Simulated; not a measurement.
# AlN (F-43m): Al_i (4-fold void), q = +3, part 2 of 2

One charge state (+3) of a self-interstitial in AlN (F-43m), run in a cell of 54 host atoms with 1 Al put in.

Plane-wave PAW DFT, r2SCAN; relaxation and single points of a defect supercell at fixed charge in a uniform background.

So far: The structure; Geometry, r2SCAN.

## (3) Single point on the relaxed structure

Level of this step: plane-wave PAW DFT, r2SCAN; single point of a charged defect supercell on the structure relaxed with r2SCAN.

Defect states can disperse in a cell of this size, so the energy is taken again at a 2×2×2 shifted mesh, on the relaxed structure. This run also reports how far each state near the gap is spread.

The sampling is now a 2×2×2 shifted mesh.

The input, qp3.point/input.yaml:

```yaml
crystal:
  checkpoint: "../qp3.relax.run"
  host: checkpoint
total_charge: 3
basis:
  ecutwfc: 500
  xc_grid: 2
hamiltonian:
  xc: r2scan
kpoints:
  mp_grid: { grid: [2, 2, 2], shift: [0.5, 0.5, 0.5] }
scf:
  occupations: { method: fermi_dirac, width: 0.01 }
  max_iter: 100
output:
  forces: true
  eigenvalues: true
  charged_corrections:
    epsilon: 4.64
    static_epsilon: 8.52
    defect_position: [0.25, 0.916667, 0.25]
  eigenstates: { localisation: true }
  populations: true
  band_densities: [{ bands: [v1, v1] }, { bands: [c1, c1] }]
  write_density: true
  write_potential: true
  volumetric_format: npy
  elf: true
checkpoint:
  read: "../qp3.relax.run"
  write: "../qp3.point.run"
  compress: false
  write_wavefunctions: false
  write_every: 100000
```

Started as:

```
$ dft run input.yaml --threads 4 --pin off --max-ram 7536MiB --backend cpu --events-out ev --progress --plain --runs-dir out
```

Numbers of over 12 decimals in the logs are rounded to 6 here.

Output:

```text
[...]
crystal.checkpoint: the structure is that of <dir>, a `relax` run, at its step 7: its result, under r2scan at a charge of 3 e; 55 atoms read, 0 with a starting moment; crystal.structure_sha256 for this input is
[...]
Crystal: 55 atoms, lattice volume = 563.217 Å³
Basis set: ecut = 500 eV, 14331 PW (Γ), exchange–correlation on 144×144×144 points (8 copies of the dense FFT grid, shifted against one another)
Bands: 163, of which v1, the nominal top of the filled ones, is band 108 counted from 1 (107 counted from 0)
Symmetry: 1 space group operations
[...]
k-points: 4 of 8 (time reversal used)
[...]
SCF iter   7: F=-25630.037139 eV  HF=-25630.037139 eV  |F-HF|=2.13e-9  |Δ(HF+E_count)|=   6.12e-8  Δρ=1.26e-6  dr2=8.05e-9  dr2_τ=7.60e-10  ethr=4.63e-11  ⟨swp⟩=14.8  Hψ=4655  notcnv=0
SCF 1 converged in 7 iterations: F = -25630.037139 eV  dr2 = 8.05e-9
[...]
SCF converged after 7 iterations
Free energy (F): -25630.037139 eV
[...]
Internal energy: -25630.037139 eV  (E = F + TS)
E sigma→0 (E₀):  -25630.037139 eV
Fermi energy:    9.094841 eV
[...]
--- Forces (eV/Å), atoms counted from 1 ---
  atom   1  Al     0.05042563     0.04830600     0.05507441
  atom   2  N     -0.05215820    -0.11465822    -0.04832544
  atom   3  Al     0.11087653    -0.01348030    -0.00811569
  atom   4  N      0.04536991     0.00781206     0.00151928
  [... 11 atoms left out ...]
  atom  16  N     -0.04773728    -0.04698337    -0.11465297
  [... 2 atoms left out ...]
  atom  19  Al    -0.00547392     0.00607738     0.10843815
  atom  20  N      0.00555876    -0.00152013     0.03731129
  [... 11 atoms left out ...]
  atom  32  N     -0.10573158    -0.05520473    -0.05079140
  atom  33  Al    -0.01482128     0.10710070    -0.00227808
  atom  34  N      0.00981374     0.04357461    -0.00190564
  [... 20 atoms left out ...]
  atom  55  Al     0.01694258     0.01938546     0.02221116
  max |Σ_I F_I| component: 2.77e-2 eV/Å
--- Charged-cell corrections in eV (Makov–Payne, q = +3.000 e, ε = 4.640 of the electrons, 8.520 with the ions) ---
[...]
E_corr1          = +4.884205  (monopole, q²α_M/2εL)
  F Makov-Payne    = n/a  (the rows are of the electrons' constant alone; dft place-levels tells what screens the charge)
[...]
--- Band table (eV) ---
[...]
[... further k-points left out ...]
--- Löwdin populations: 55 sites ---
  site symbol       q [e]
     0     Al      1.8460
     1      N      5.9799
     2     Al      1.8333
     3      N      5.9787
  [... 11 atoms left out ...]
    15      N      5.9799
  [... 2 atoms left out ...]
    18     Al      1.8334
    19      N      5.9786
  [... 11 atoms left out ...]
    31      N      5.9798
    32     Al      1.8333
    33      N      5.9787
  [... 20 atoms left out ...]
    54     Al      1.8703
  spilling = 0.008584 (of n_electrons = 216.000000)
--- Band densities, each state counted as filled ---
  window                                       electrons  max residual (eV)  cut levels
  bands: [v1, v1]                               2.000000             3.2e-9           1
  bands: [c1, c1]                               2.000000             1.5e-4           0
```

Elapsed: 36 s, on 4 threads of Arm Neoverse V2, shared host; peak memory 2.5 GiB.

Under r2SCAN at a 2×2×2 shifted mesh the largest force component on this structure is 0.11 eV/Å, so it isn't at rest in these settings.

From eigenstates.tsv, first k-point; energies on the run's zero. The participation number counts the atoms that a state is spread over, of 55; bands count from 0.

```tsv
spin	band	energy (eV)	occupation	participation	largest share on	share
both	102	6.642	2.00	22.6	N18	0.11
both	103	6.671	2.00	25.3	N38	0.06
both	104	6.740	2.00	25.3	N30	0.09
both	105	6.741	2.00	25.4	N46	0.09
both	106	7.001	2.00	21.5	N48	0.11
both	107	7.001	2.00	21.5	N48	0.11
both	108	11.885	0.00	47.4	Al19	0.04
both	109	11.886	0.00	47.4	Al3	0.04
both	110	11.947	0.00	49.3	Al55	0.04
both	111	12.037	0.00	45.7	Al21	0.05
both	112	12.626	0.00	41.3	Al19	0.05
```

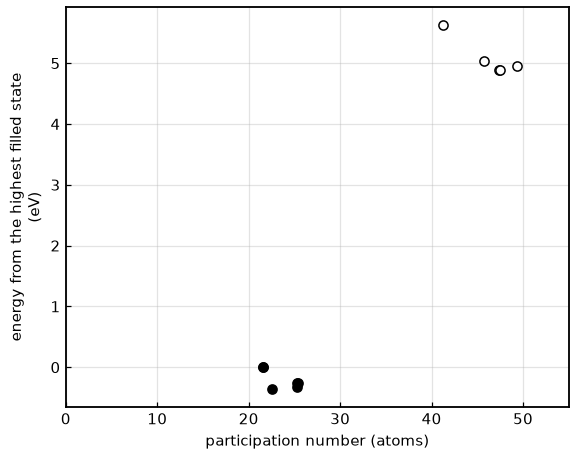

States next to the filling edge at the first k-point: energy against spread. Filled marks are occupied, open marks empty.

Under r2SCAN at the first k-point of a 2×2×2 shifted mesh, the highest filled state is spread over 22 of 55 atoms, and the lowest empty one, 4.88 eV above it, is spread over 47 of 55 atoms.

Löwdin populations of the atoms near the centre, and their excess over far atoms of the same element, which can also hold differences between inequivalent host sites (the log counts sites from 0):

```tsv
atom	distance from the centre (Å)	electrons	excess
Al55	0.01	1.870	0.043
N32	2.05	5.980	-0.056
N34	2.05	5.979	-0.057
N20	2.05	5.979	-0.057
N16	2.06	5.980	-0.056
N2	2.06	5.980	-0.056
N4	2.06	5.979	-0.057
Al33	2.18	1.833	0.006
```

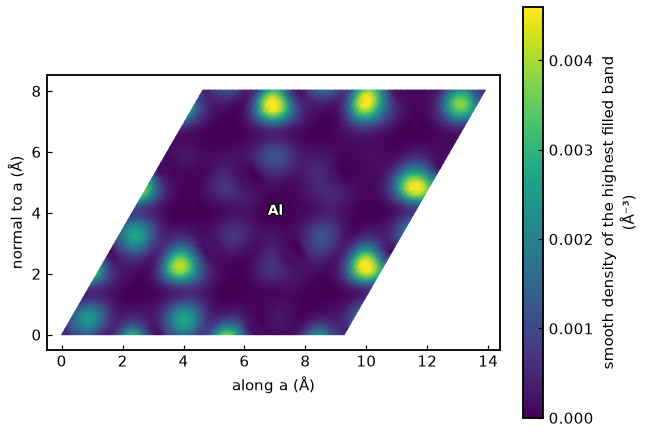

Smooth density of the highest filled band in the ac plane at fractional y = 0.917, through the centre, with atoms of Al within 0.45 Å of it.

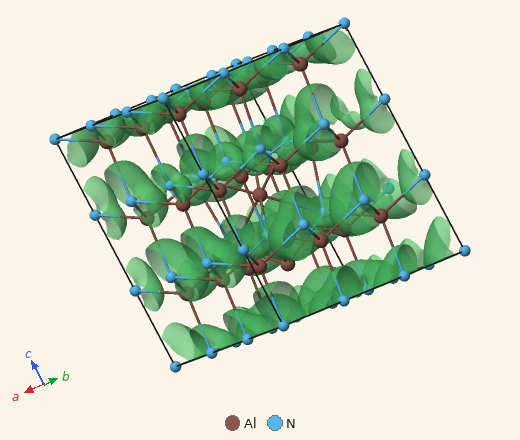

Surface of smooth density of the highest filled band = 0.0077 Å⁻³, which holds about 70 % of the integral of its size. Bonds to atoms that aren't drawn are left out.

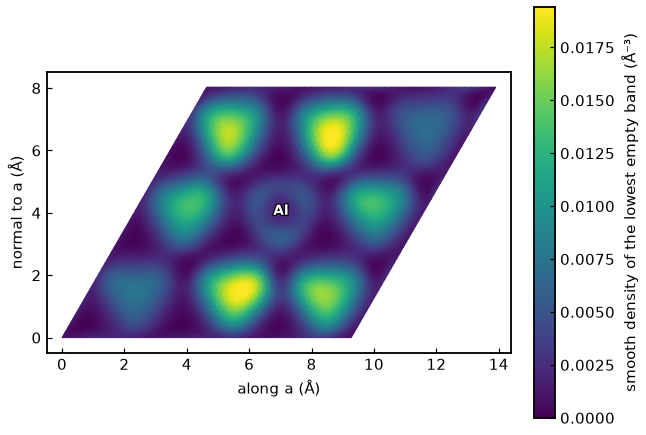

Smooth density of the lowest empty band in the ac plane at fractional y = 0.917, through the centre, with atoms of Al within 0.45 Å of it.

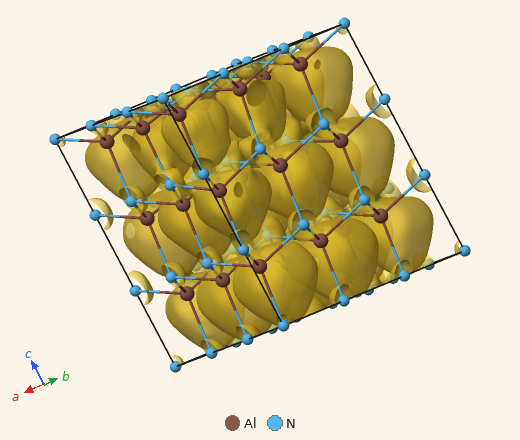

Surface of smooth density of the lowest empty band = 0.0036 Å⁻³, which holds about 70 % of the integral of its size. Bonds to atoms that aren't drawn are left out.

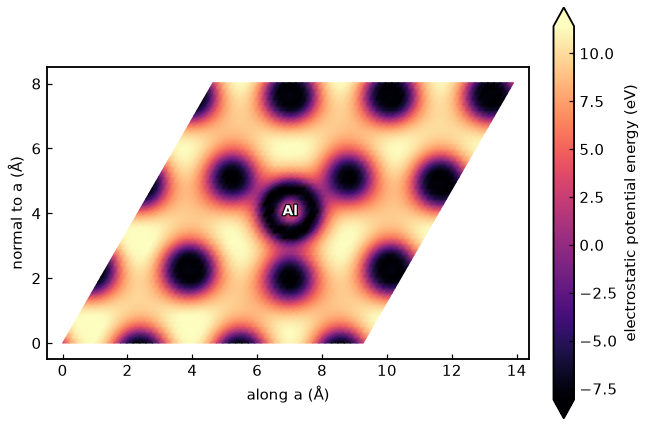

Electrostatic potential energy in the ac plane at fractional y = 0.917, through the centre, with atoms of Al within 0.45 Å of it. With pseudopotentials it is smooth inside the atoms' cores, unlike the true potential.

From the caveats of place-levels on the r2SCAN run of this state at a 2×2×2 shifted mesh, each cut to its opening words:

- charge +3: it parts from the run at its places by a charge that spreads by about 2.8 Å along one vector (1.3 Å or more is wide), by its potential at epsilon 4.64, taken [...]
- charge +3: its alignment with the host at atomic sites is doubtful: the mean over the far sites moves by -0.0951 eV from their farther parts to their nearer, more than [...]

## (4) What came out

- charge: +3
- total moment: none, the run has no spin polarisation
- energy gained in the first finished relaxation of this state as set up: 12.32 eV, from the start as set up
- largest displacement from the places given at the start: 0.30 Å
- neighbours of Al55: N 2.05, N 2.05, N 2.05, N 2.06, N 2.06, N 2.06 Å
- highest filled state at the first k-point: spread over 22 of 55 atoms
- lowest empty state at the first k-point: 4.88 eV above it, spread over 47 of 55 atoms

In words: At charge +3 the cell relaxes by 12.32 eV from its start (a figure that depends in part on that start) in its first finished relaxation; after the last one (r2SCAN) atoms stand up to 0.30 Å from the places given at the start; at the first k-point the highest filled state is spread over 22 of 55 atoms and the lowest empty one lies 4.88 eV above it. place-levels (r2SCAN) holds charge +3 at 0 μB, and puts (+3/+2) at 2.69 eV above the valence top, with a gap of 3.93 eV. The energy fell by 12.320 eV from the randomly displaced start; against the sites as typed, Al21 ends farthest off, by 0.30 Å, once the mean shift is taken out. Against a neutral run at the same places, place-levels reads the difference in charge as wide (2.80 Å where it is widest against the cell, wide from 1.31 Å); the carrier so read can be that of either run. What this leaves open: r2SCAN makes the gap too small and tends to spread out bound carriers; force components of up to 0.11 eV/Å remain in a run at the final settings.

[Logs are printed without paths, hosts, clocks, repeated set-up lines and the standing remarks that a program may print on its own settings, such as how far it seeks lower states.]

[Hosts, paths, dates, database ids (printed as entryN), source tags and the programs' standing remarks are cut or masked in the printed files.]

[A defect's name tells the site on which it was built; relaxed atoms can leave that site.]

[For some hosts the program warned that the k-mesh of the response run may be too coarse for force constants and the static dielectric constant; such warnings are not shown here.]
